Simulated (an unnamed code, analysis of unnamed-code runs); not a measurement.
## VCrO4 (Cmcm): a line between two Cr sites for an added electron

Aim: the energy barrier that a trapped electron meets when it moves from one Cr atom to another one nearby in VCrO4 (Cmcm). The model is a cell of 48 host atoms.

Calculated with the unnamed code; plane-wave PAW DFT, PBEsol+U; relaxation of all atoms of a supercell at fixed charge in a uniform background; PAW set soft_1.

### Step 1. Set-up

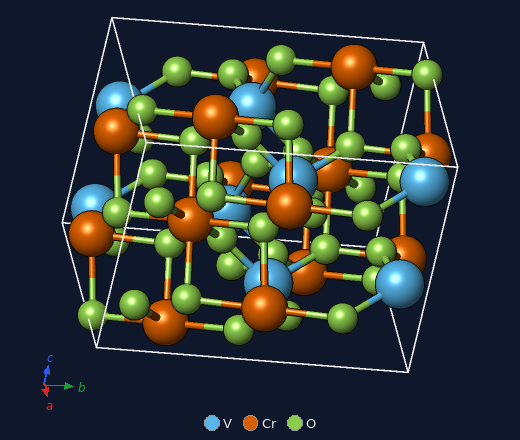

The starting structure, seen slightly off an axis (vanadium blue, chromium orange, oxygen green). Some periodic images of atoms are drawn too.

The cell holds 48 atoms: 8 V, 8 Cr and 32 O. Its edges and angles: a = 10.245 Å, b = 8.210 Å, c = 9.968 Å, α = 67.8°, β = 47.9°, γ = 64.3°. It derives from VCrO4 (space group Cmcm). Nearest the centre at fractional (0.250, 0.750, 0.500): O38 at 1.41 Å, O45 at 1.41 Å, V5 at 2.23 Å, V2 at 2.23 Å, O17 at 2.42 Å, O22 at 2.42 Å, Cr10 at 2.49 Å, Cr12 at 2.49 Å.

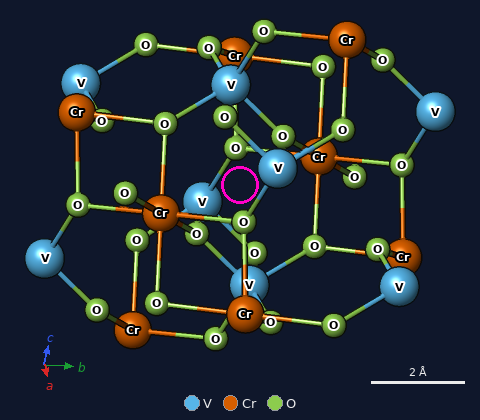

The atoms within 5 Å of the centre. A ring marks the centre wherever it is empty.

Hubbard terms: V d 4.5 eV, Cr d 4.5 eV. They were chosen, not fitted, to curb self-interaction in the shells named, the trial site's among them. The two sites are Cr12 and Cr10. The cell's shortest repeat is 8.2 Å. The host's moments were started antiferromagnetic in the unit cell, high spin; both sites carry the same spin direction.

### Step 2. The cell without the carrier

The neutral cell is relaxed first, from small random displacements, so that bond lengths and moments with the carrier can be set beside those of a relaxed cell without it.

The input, neutral.relax/input.yaml:

```yaml
crystal:
  lattice:
    - [0.0, 8.27410841, 6.04108019]
    - [5.55936973, -2.3e-07, 6.04108051]
    - [5.55936973, 8.27410864, -3.2e-07]
  atoms:
    - { symbol: V, position: [0.05276, 0.69724, 0.30276] }
    - { symbol: V, position: [0.05276, 0.69724, 0.80276] }
    - { symbol: V, position: [0.55276, 0.19724, 0.30276] }
    - { symbol: V, position: [0.55276, 0.19724, 0.80276] }
    - { symbol: V, position: [0.44724, 0.80276, 0.19724] }
    - { symbol: V, position: [0.44724, 0.80276, 0.69724] }
    - { symbol: V, position: [0.94724, 0.30276, 0.19724] }
    - { symbol: V, position: [0.94724, 0.30276, 0.69724] }
    - { symbol: Cr, position: [0.0, 0.0, 0.0], spin: 3.0 }
    - { symbol: Cr, position: [0.0, 0.0, 0.5], spin: 3.0 }
    - { symbol: Cr, position: [0.5, 0.5, 0.0], spin: 3.0 }
    - { symbol: Cr, position: [0.5, 0.5, 0.5], spin: 3.0 }
    - { symbol: Cr, position: [0.25, 0.25, 0.25], spin: -3.0 }
    - { symbol: Cr, position: [0.25, 0.25, 0.75], spin: -3.0 }
    - { symbol: Cr, position: [0.75, 0.75, 0.25], spin: -3.0 }
    - { symbol: Cr, position: [0.75, 0.75, 0.75], spin: -3.0 }
    - { symbol: O, position: [0.253251, 0.996748, 0.268516] }
    - { symbol: O, position: [0.253251, 0.996748, 0.768516] }
    - { symbol: O, position: [0.753251, 0.496748, 0.268516] }
    - { symbol: O, position: [0.753251, 0.496748, 0.768516] }
    - { symbol: O, position: [0.246749, 0.503252, 0.231484] }
    - { symbol: O, position: [0.246749, 0.503252, 0.731484] }
    - { symbol: O, position: [0.746749, 0.003252, 0.231484] }
    - { symbol: O, position: [0.746749, 0.003252, 0.731484] }
    - { symbol: O, position: [0.481485, 0.268516, 0.496748] }
    - { symbol: O, position: [0.481485, 0.268516, 0.996748] }
    - { symbol: O, position: [0.981485, 0.768516, 0.496748] }
    - { symbol: O, position: [0.981485, 0.768516, 0.996748] }
    - { symbol: O, position: [0.018515, 0.231484, 0.003252] }
    - { symbol: O, position: [0.018515, 0.231484, 0.503252] }
    - { symbol: O, position: [0.518515, 0.731484, 0.003252] }
    - { symbol: O, position: [0.518515, 0.731484, 0.503252] }
    - { symbol: O, position: [0.116895, 0.352868, 0.147132] }
    - { symbol: O, position: [0.116895, 0.352868, 0.647132] }
    - { symbol: O, position: [0.616895, 0.852868, 0.147132] }
    - { symbol: O, position: [0.616895, 0.852868, 0.647132] }
    - { symbol: O, position: [0.102868, 0.866895, 0.133105] }
    - { symbol: O, position: [0.102868, 0.866895, 0.633105] }
    - { symbol: O, position: [0.602868, 0.366895, 0.133105] }
    - { symbol: O, position: [0.602868, 0.366895, 0.633105] }
    - { symbol: O, position: [0.383105, 0.147132, 0.352868] }
    - { symbol: O, position: [0.383105, 0.147132, 0.852868] }
    - { symbol: O, position: [0.883105, 0.647132, 0.352868] }
    - { symbol: O, position: [0.883105, 0.647132, 0.852868] }
    - { symbol: O, position: [0.397132, 0.633105, 0.366895] }
    - { symbol: O, position: [0.397132, 0.633105, 0.866895] }
    - { symbol: O, position: [0.897132, 0.133105, 0.366895] }
    - { symbol: O, position: [0.897132, 0.133105, 0.866895] }
basis:
  ecutwfc: 420
  xc_grid: 2
hamiltonian:
  xc: pbesol
  hubbard:
    sites: [{ species: V, l: d, u_eff: 4.5 }, { species: Cr, l: d, u_eff: 4.5 }]
    projectors: ortho-atomic
  pseudopotentials: { kind: paw, paw: { folder: soft_1 }, xc_functional: pbe }
kpoints:
  mp_grid: { grid: [1, 1, 1] }
magnetization:
  spin_polarized: true
  initial_magnetization: 0
  spin_locking: { lock_magnetization: hard }
scf:
  occupations: { method: fermi_dirac, width: 0.01 }
  max_iter: 120
  lower_state_search: "off"
output:
  forces: true
relax:
  f_tol: 0.02
  max_steps: 70
  random_displacement: { amplitude: 0.04, seed: 4494 }
checkpoint:
  write: "../neutral.relax.run"
  compress: false
  write_wavefunctions: true
  write_every: 100000
```

Command:

```sh
$ dft run input.yaml --threads 8 --pin off --max-ram 18841MiB --backend cpu --events-out ev --progress --plain --runs-dir out
```

Numbers of over 12 decimals in the logs are rounded to 6 here.

Output:

```text
[... repeated set-up lines and file paths are left out, and long positions are rounded to six places ...]
Engine: dft, aarch64-unknown-linux-gnu
Pseudopotentials: kind: paw
Pseudopotential: V, paw, valence charge 13, recommended cutoff 420 eV (normal), soft_1/V.paw
Pseudopotential: Cr, paw, valence charge 14, recommended cutoff 420 eV (normal), soft_1/Cr.paw
Pseudopotential: O, paw, valence charge 6, recommended cutoff 420 eV (normal), soft_1/O.paw
Functional definition: PBEsol
  exchange = pbesol_x
  correlation = pbesol_c
Crystal: 48 atoms, lattice volume = 555.765 Å³
Basis set: ecut = 420 eV, 10849 PW (Γ), exchange–correlation on 144×120×144 points (8 copies of the dense FFT grid, shifted against one another)
Bands: 252, of which v1, the nominal top of the filled ones, is band 204 counted from 1 (203 counted from 0)
Symmetry: 1 space group operations
k-points: 1
Non-local potential: V, projectors of the file, l = 0: 3, l = 1: 2, l = 2: 3, l = 3: 1
Non-local potential: Cr, projectors of the file, l = 0: 3, l = 1: 2, l = 2: 3, l = 3: 1
Non-local potential: O, projectors of the file, l = 0: 2, l = 1: 2, l = 2: 1
PAW form: soft (Blöchl's): semilocal exchange-correlation on the pseudo side does not see the compensation charge
PAW frozen core: V, regenerated for the run's functional, and the local potential with it (the file was generated under x = pbe(κ = 0.804, μ = 0.219515), c = pbe(β = 0.066725))
PAW frozen core: Cr, regenerated for the run's functional, and the local potential with it (the file was generated under x = pbe(κ = 0.804, μ = 0.219515), c = pbe(β = 0.066725))
[...]
[... 4 atoms left out ...]
  atom  22  O      0.00028793    -0.00022710    -0.00008978
  [... 4 atoms left out ...]
  atom  27  O     -0.00042754    -0.00011366     0.00032151
  [... 4 atoms left out ...]
  atom  32  O      0.00002273    -0.00051675     0.00025883
  [... 5 atoms left out ...]
  atom  38  O      0.00019322    -0.00019252    -0.00008972
  [... 6 atoms left out ...]
  atom  45  O      0.00028606     0.00111606     0.00043282
[...]
max |Σ_I F_I| component: 2.76e-5 eV/Å
--- Band table (eV) ---
  k-point 0 ↑: bands = ["-65.2873", "-65.2872", "-65.2864", "-65.2863", [... 244 left out ...] "12.0785", "12.1031", "12.1966", "12.2022"]
  k-point 0 ↓: bands = ["-65.2874", "-65.2872", "-65.2864", "-65.2862", [... 244 left out ...] "12.0785", "12.1031", "12.1966", "12.2022"]
Occupation matrices written to <dir>
--- Relaxed structure (5 steps of the walk, 5 accepted, 0 SCFs on fresh bases) ---
  F+E_penalty+E_count = -67787.12127540 eV   max|allowed force component| = 1.592e-3 eV/Å
  atoms:
    - { symbol: V, position: [0.052162, 0.697084, 0.303759] }
    - { symbol: V, position: [0.052175, 0.697082, 0.803743] }
[...]
- { symbol: V, position: [0.446553, 0.802683, 0.198149] }
[...]
- { symbol: Cr, position: [-0.000642, -0.000105, 0.500944] }
    [... 1 atom left out ...]
    - { symbol: Cr, position: [0.499370, 0.499884, 0.500934] }
[...]
- { symbol: O, position: [0.252843, 0.996399, 0.269283] }
[...]
- { symbol: O, position: [0.245888, 0.503368, 0.732600] }
[...]
- { symbol: O, position: [0.981012, 0.768235, 0.497470] }
    [... 4 atoms left out ...]
    - { symbol: O, position: [0.517710, 0.731535, 0.504435] }
    [... 5 atoms left out ...]
    - { symbol: O, position: [0.102494, 0.866777, 0.634043] }
    [... 6 atoms left out ...]
    - { symbol: O, position: [0.396223, 0.632979, 0.367840] }
    [... 3 atoms left out ...]
[key lines of the parts left out:]
SCF converged after 7 iterations
Magnetization: 0.0000 μB (204.0000 up, 204.0000 down)
Free energy (F): -67787.121275 eV
Fermi energy:    8.020008 (↑ 8.019996, ↓ 8.020021) eV
```

The job ended after 19 s (8 threads of Arm Neoverse V2, shared host; peak memory 1.3 GiB).

The largest displacement from an ideal site is 0.003 Å.

[end of part 1 of 3]

[Logs are printed without paths, hosts, clocks, repeated set-up lines and the standing remarks that a program may print on its own settings, such as how far it seeks lower states.]

[Hosts, paths, dates, database ids (printed as entryN), source tags and the programs' standing remarks are cut or masked in the printed files.]
